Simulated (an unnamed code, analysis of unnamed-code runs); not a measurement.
# Where V_F puts its levels in the gap of ScOF (P2_1/c)

Wanted: the transition levels of a vacancy in ScOF (P2_1/c), from a cell of 48 host atoms with 1 F taken out.

Program: the unnamed code. Level of theory: place-levels on r2SCAN runs: charge-transition levels and formation energies with image-charge correction and potential alignment at the atomic sites. Results are calculated unless marked as measured.

## Step 1: The starting structure

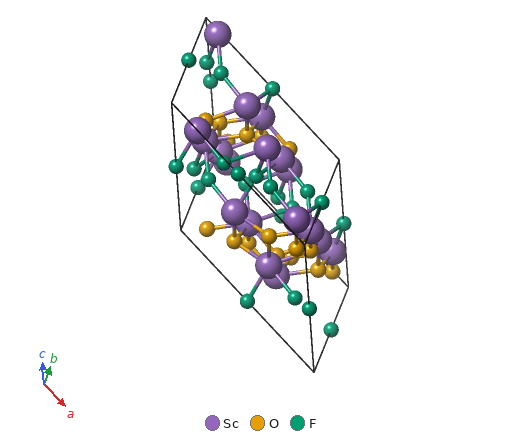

Start, viewed slightly off an axis; scandium purple, oxygen orange, fluorine teal. Bonds to atoms that aren't drawn are left out. Some periodic images of atoms are drawn too.

The cell holds 47 atoms: 16 Sc, 16 O and 15 F. Its edges and angles: a = 9.479 Å, b = 8.448 Å, c = 9.479 Å, α = 109.8°, β = 114.3°, γ = 108.8°. It derives from ScOF (space group P2_1/c). Nearest the centre at fractional (0.493, 0.801, 0.635): Sc11 at 2.13 Å, Sc14 at 2.19 Å, Sc1 at 2.27 Å, O21 at 2.56 Å, F43 at 2.58 Å, F45 at 2.74 Å, F46 at 2.74 Å, F37 at 2.77 Å.

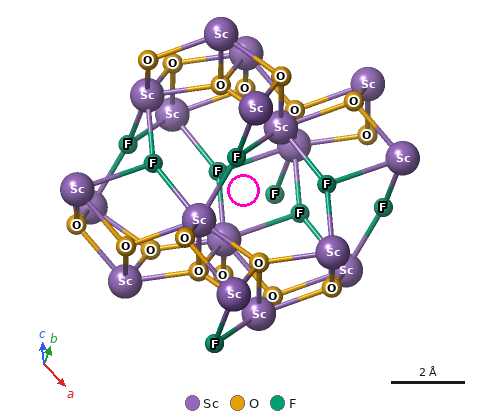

The atoms within 5 Å of the centre. A ring marks the centre wherever it is empty.

The host's dielectric constants go in as inputs: principal values (3.32, 3.97, 4.06) for the electrons alone, principal values (9.11, 14.46, 15.47) with the ions, from a response run on this crystal (DFPT, PBEsol) at that run's own cell.

The cell's shortest repeat is 8.4 Å.

## Step 2: What was run first

Levels follow from differences of total energies between charge states, each relaxed by itself.

Each atom starts 0.08 Å or so off its site in a random direction. Forces are taken at the zone centre alone. The cell holds 1 electron fewer than the neutral one, with a uniform background that keeps it neutral on the whole.

The sampling was tested on the host first: at the k-points planned (1x1x1 Gamma-centred) its energy lies 0.003 eV an atom from the dense-mesh value, under the bound of 0.02 eV set for this test; that bounds the host's error, not the defect's.

One of the inputs; charge, spin and start change from state to state.

qp1.relax_smeared/input.yaml

```yaml
crystal:
  lattice:
    - [-6.06406845, 5.14493176, 5.15802667]
    - [4.2741827, -5.14493176, 5.16083911]
    - [6.06406845, 5.14493176, -5.15802667]
  atoms:
    - { symbol: Sc, position: [0.38010916, 0.48977511, 0.58218967] }
    - { symbol: Sc, position: [0.38010916, 0.98977511, 0.08218967] }
    - { symbol: Sc, position: [0.88010916, 0.48977511, 0.08218967] }
[... 1 atom line left out ...]
    - { symbol: Sc, position: [0.09241456, 0.26022489, 0.14033405] }
[... 1 atom line left out ...]
    - { symbol: Sc, position: [0.59241456, 0.26022489, 0.64033405] }
    - { symbol: Sc, position: [0.59241456, 0.76022489, 0.14033405] }
[... 3 atom lines left out ...]
    - { symbol: Sc, position: [0.61989084, 0.51022489, 0.41781033] }
    - { symbol: Sc, position: [0.40758544, 0.23977511, 0.85966595] }
[... 1 atom line left out ...]
    - { symbol: Sc, position: [0.90758544, 0.23977511, 0.35966595] }
[... 5 atom lines left out ...]
    - { symbol: O, position: [0.36694944, 0.47179815, 0.35105937] }
    - { symbol: O, position: [0.36694944, 0.97179815, 0.85105937] }
    - { symbol: O, position: [0.86694944, 0.47179815, 0.85105937] }
[... 4 atom lines left out ...]
    - { symbol: O, position: [0.62073878, 0.72179815, 0.35484872] }
    - { symbol: O, position: [0.13305056, 0.02820185, 0.64894063] }
[... 1 atom line left out ...]
    - { symbol: O, position: [0.63305056, 0.02820185, 0.14894063] }
[... 1 atom line left out ...]
    - { symbol: F, position: [0.49334763, 0.30089879, 0.13486309] }
[... 4 atom lines left out ...]
    - { symbol: F, position: [0.3339643, 0.94910121, 0.44244884] }
[... 1 atom line left out ...]
    - { symbol: F, position: [0.8339643, 0.94910121, 0.94244884] }
[... 1 atom line left out ...]
    - { symbol: F, position: [0.00665237, 0.69910121, 0.36513691] }
[... 1 atom line left out ...]
    - { symbol: F, position: [0.50665237, 0.69910121, 0.86513691] }
[... 1 atom line left out ...]
    - { symbol: F, position: [0.1660357, 0.55089879, 0.55755116] }
    - { symbol: F, position: [0.6660357, 0.05089879, 0.55755116] }
    - { symbol: F, position: [0.6660357, 0.55089879, 0.05755116] }
  supercell: [1, 1, 1]
  defects: [{ vacancy: 33 }]
total_charge: 1
basis:
  ecutwfc: 500
  xc_grid: 2
hamiltonian:
  xc: r2scan
kpoints:
  mp_grid: { grid: [1, 1, 1] }
scf:
  occupations: { method: fermi_dirac, width: 0.01 }
  max_iter: 60
output:
  forces: true
  charged_corrections:
    epsilon: [[3.33, 0.0, -0.09], [0.0, 4.06, 0.0], [-0.09, 0.0, 3.96]]
    static_epsilon: [[9.23, 0.0, -0.78], [0.0, 15.47, 0.0], [-0.78, 0.0, 14.34]]
relax:
  f_tol: 0.01
  max_steps: 80
  random_displacement: { amplitude: 0.08, seed: 7 }
checkpoint:
  write: "../qp1.relax_smeared.run"
  compress: false
  write_wavefunctions: true
  write_every: 100000
```

Command:

```console
$ dft run input.yaml --threads 4 --pin off --max-ram 7536MiB --backend cpu --events-out ev --progress --plain --runs-dir out
```

The run of this state that the levels use, under r2SCAN:

qp1.point/input.yaml

```yaml
crystal:
  checkpoint: "../qp1.relax_smeared.run"
  host: checkpoint
total_charge: 1
basis:
  ecutwfc: 500
  xc_grid: 2
hamiltonian:
  xc: r2scan
kpoints:
  mp_grid: { grid: [1, 1, 1] }
scf:
  occupations: { method: fermi_dirac, width: 0.01 }
  max_iter: 60
output:
  forces: true
  eigenvalues: true
  charged_corrections:
    epsilon: [[3.33, 0.0, -0.09], [0.0, 4.06, 0.0], [-0.09, 0.0, 3.96]]
    static_epsilon: [[9.23, 0.0, -0.78], [0.0, 15.47, 0.0], [-0.78, 0.0, 14.34]]
    defect_position: [0.493348, 0.800899, 0.634863]
  eigenstates: { localisation: true }
  populations: true
  band_densities: [{ bands: [v1, v1] }, { bands: [c1, c1] }]
  write_density: true
  write_potential: true
  volumetric_format: npy
checkpoint:
  read: "../qp1.relax_smeared.run"
  write: "../qp1.point.run"
  compress: false
  write_wavefunctions: false
  write_every: 100000
```

Relaxations under r2SCAN at the zone centre alone; times on 4 threads of Intel Xeon Platinum 8259CL at 2.50GHz (Skylake/Cascade Lake), shared host:

```
charge  moment (μB)  occupations    outcome  steps  largest displacement against the far atoms (Å)     time
    +1            0  fermi-dirac  converged      6                                            0.27     36 s
     0            1  fermi-dirac  converged      6                                            0.09  1.7 min
```

Single points under r2SCAN at the zone centre alone; times on 4 threads of Intel Xeon Platinum 8259CL at 2.50GHz (Skylake/Cascade Lake), shared host:

```
charge  moment (μB)  occupations    outcome   time
    +1            0  fermi-dirac  converged  6.2 s
     0            1  fermi-dirac  converged   21 s
```

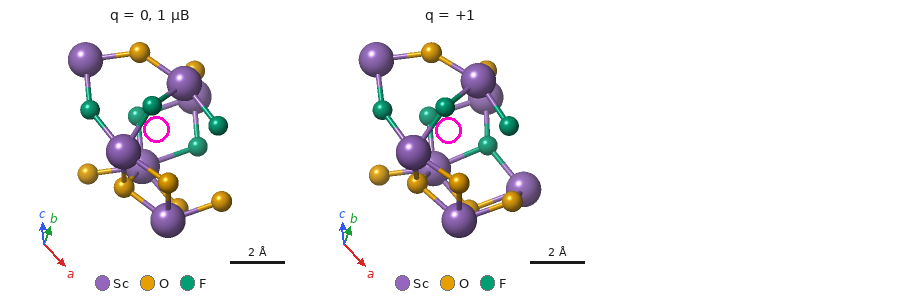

The structures near the centre after relaxation with r2SCAN, by charge. A ring marks the centre wherever it is empty.

Distances (Å) from the ideal centre to the nearest atoms after relaxation with r2SCAN:

```
charge  moment (μB)       1.       2.       3.      4.       5.      6.
     0            1  Sc 2.13  Sc 2.22  Sc 2.30  O 2.48   F 2.54  F 2.70
    +1            0  Sc 2.28   O 2.30  Sc 2.35  F 2.37  Sc 2.41  F 2.49
```

## Step 3: Levels against the band edges, r2SCAN

A charged cell interacts with its images and the background, and its potential has another zero than the host's. place-levels removes the first by a point-charge model, screened by the static dielectric constant since the ions have relaxed around the charge, and the second by comparing potentials at atoms far from the defect.

The host is a run of the defect-free crystal in the same cutoffs, grids and k-points, so that basis and sampling errors cancel in part in the differences. Its band edges come from a run of the primitive cell that searches the zone for them. Chemical potentials are energies per atom of F (F2 molecule), run with the same functional and cutoff.

levels.point.yaml

```yaml
host:
  run: host.point.run
  levels_from: { run: edges.point.run }
states: [qp1.point.run, q0_M1.point.run]
geometry_from:
  qp1.point.run: qp1.relax_smeared.run
  q0_M1.point.run: q0_M1.relax_smeared.run
  host.point.run: host.relax.run
chemical_potentials:
  F:
    energy: -806.855705
    dataset: <sha256 of the dataset>
epsilon:
  - [3.33, 0.0, -0.09]
  - [0.0, 4.06, 0.0]
  - [-0.09, 0.0, 3.96]
static_epsilon:
  - [9.23, 0.0, -0.78]
  - [0.0, 15.47, 0.0]
  - [-0.78, 0.0, 14.34]
vertical:
  - { from: qp1.point.run, to: qp1.point_neutral.run }
```

Command:

```console
$ dft place-levels levels.point.yaml -- --threads 4 --pin off --max-ram 7536MiB
```

Numbers of over 12 decimals in the logs are rounded to 6 here.

Output:

```text
[... repeated set-up lines and file paths are left out, and long positions are rounded to six places ...]
(+1/0) 3.949 eV above the valence edge, 1.089 eV under the conduction edge
formation energy of charge +1: +2.689 eV with the Fermi level at the valence edge
formation energy of charge 0: +6.638 eV with the Fermi level at the valence edge
vertical +1 to 0: no energy, since no alignment is typed
  the change from vertical[0].from (qp1.point.run) to vertical[0].to (qp1.point_neutral.run): by its potential at epsilon [[3.33, 0, -0.09], [0, 4.06, 0], [-0.09, 0, 3.96]] it stands at 0.496 0.829 0.647, with an rms radius of about 1.8 Å (0.7 1.1 1.4 Å [...]
  edges by r2scan of host.levels_from (edges.point.run), its mesh sampled to repeats of 30.87 Å (the valence edge +0.002 eV and the conduction edge -0.126 eV from those of the host's own run), gap 5.037 eV; the host is sampled to repeats of 8.45 Å
  the defect's cells are sampled to repeats of 8.45 Å, like sampling
  charge +1: -55608.2721 eV with its correction of +0.027 eV, at epsilon [[9.23, 0, -0.78], [0, 15.47, 0], [-0.78, 0, 14.34]], aligned at sites: -0.1725 eV, mean over 20 atomic sites at or beyond 4.22 Å from the host's site at [0.4908, 0.8000, 0.6341] by the [...]
  charge 0: +0.000 eV for its dipole among its images, +0.000 omitted
  of states[0] (qp1.point.run): it parts from the run at its places by a charge that spreads by about 1.4 Å along one vector (1.3 Å or more is wide), by its potential at epsilon [[3.33, 0, -0.09], [0, 4.06, 0], [-0.09, 0, 3.96]], taken for that of held ions [...]
  of states[1] (q0_M1.point.run): its only k-point is the zone centre, where a defect's energies can be off by tenths of an eV or more: see "From the zone centre to a mesh" in the quickstart; stability_check_not_made
  of vertical[0].from (qp1.point.run): its only k-point is the zone centre, where a defect's energies can be off by tenths of an eV or more: see "From the zone centre to a mesh" in the quickstart; [...]
  of vertical[0].to (qp1.point_neutral.run): its only k-point is the zone centre, where a defect's energies can be off by tenths of an eV or more: see "From the zone centre to a mesh" in the quickstart; [...]
```

Wall time 0.26 s (4 threads of Intel Xeon Platinum 8259CL at 2.50GHz (Skylake/Cascade Lake), shared host).

Levels between the charges placed, in eV above the valence top:

```
        gap (eV)  (+1/0)
r2SCAN      5.04    3.95
```

Corrections by state:

```
charge  moment (μB)  image terms and alignment (eV)  band filling (eV)                                 ε used  over the lowest of its charge, as the program ranks them, band filling apart (eV)
    +1          0.0                           0.027                  -  principal values (9.11, 14.46, 15.47)                                                                              0.000
     0          1.0                           0.000                  -                                      -                                                                              0.000
```

The charged structures listed were also run neutral, and place-levels reads from each pair, by the potential or the spins, how wide the charge is by which they differ; that can be the carrier of either run.

```
charge  rms radius (Å)  spread where it is widest against the cell (Å)  wide from (Å)  reading
    +1             1.8                                            1.35           1.25     wide
```

The neutral runs of these pairs need not share the spin of the lowest neutral state, and very wide values only mean spread over the cell.

From the program's caveats on the states, each cut to its opening words:

- charge +1: it parts from the run at its places by a charge that spreads by about 1.4 Å along one vector (1.3 Å or more is wide), by its potential at epsilon [[3.33, 0, [...]
- charge +1, 0 (1 μB): its only k-point is the zone centre, where a defect's energies can be off by tenths of an eV or more
- charge +1: its displacements don't fall off away from the defect: farther atoms stand 0.041 Å off the host's places
- charge 0 (1 μB): flagged: stability check not made

Chemical potentials of the elements' reference phases, run alike. Formation energy by charge state (elemental references; gap 5.04 eV):

```
charge  at valence top (eV)  at conduction bottom (eV)  correction included (eV)
    +1                 2.69                       7.73                      0.03
     0                 6.64                       6.64                      0.00
```

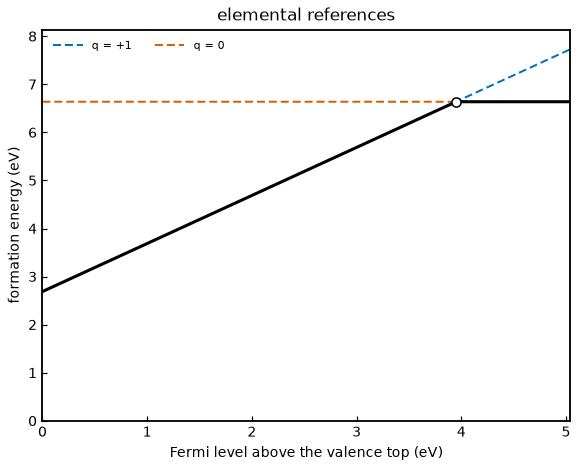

Formation energy against Fermi level; the thick line follows the lowest charge state and circles mark the transition levels.

## Step 4: Results

| Quantity | Value |
| --- | --- |
| gap of the host | 5.04 eV (r2SCAN) |
| level (plus 1/0) | 3.95 eV above the valence top |
| lowest of the charges placed, just above the valence top (0.02 eV) | +1 |
| lowest of the charges placed, just below the conduction bottom (0.02 eV) | 0 |
| lowest formation energy at mid-gap of the charges run, elemental references | 5.21 eV |

Of the charges placed (0 and +1), the lowest changes at 3.95 eV (+1/0) above the valence top, in a gap of 5.04 eV. Charges above +1 and below 0 were not placed, so these runs say nothing of levels that involve them. States placed: +1 at 0 μB; 0 at 1 μB. Other spin states or structures, where not listed, weren't placed. Keep in mind: sampling at the zone centre alone can move energies of charged and open-shell states by tenths of an eV or more in cells of this size; the images are only 8.4 Å apart; r2SCAN makes the gap too small and tends to spread out bound carriers; where a gas molecule sets a chemical potential or the host's formation energy, its binding is uncorrected.

[Logs are printed without paths, hosts, clocks, repeated set-up lines and the standing remarks that a program may print on its own settings, such as how far it seeks lower states.]

[Hosts, paths, dates, database ids (printed as entryN), source tags and the programs' standing remarks are cut or masked in the printed files.]

[Where a table of states has a column of steps, it counts the stored structures, which are thinned; the runs took as many ionic steps or more.]

[A defect's name tells the site on which it was built; relaxed atoms can leave that site.]

[For some hosts the program warned that the k-mesh of the response run may be too coarse for force constants and the static dielectric constant; such warnings are not shown here.]
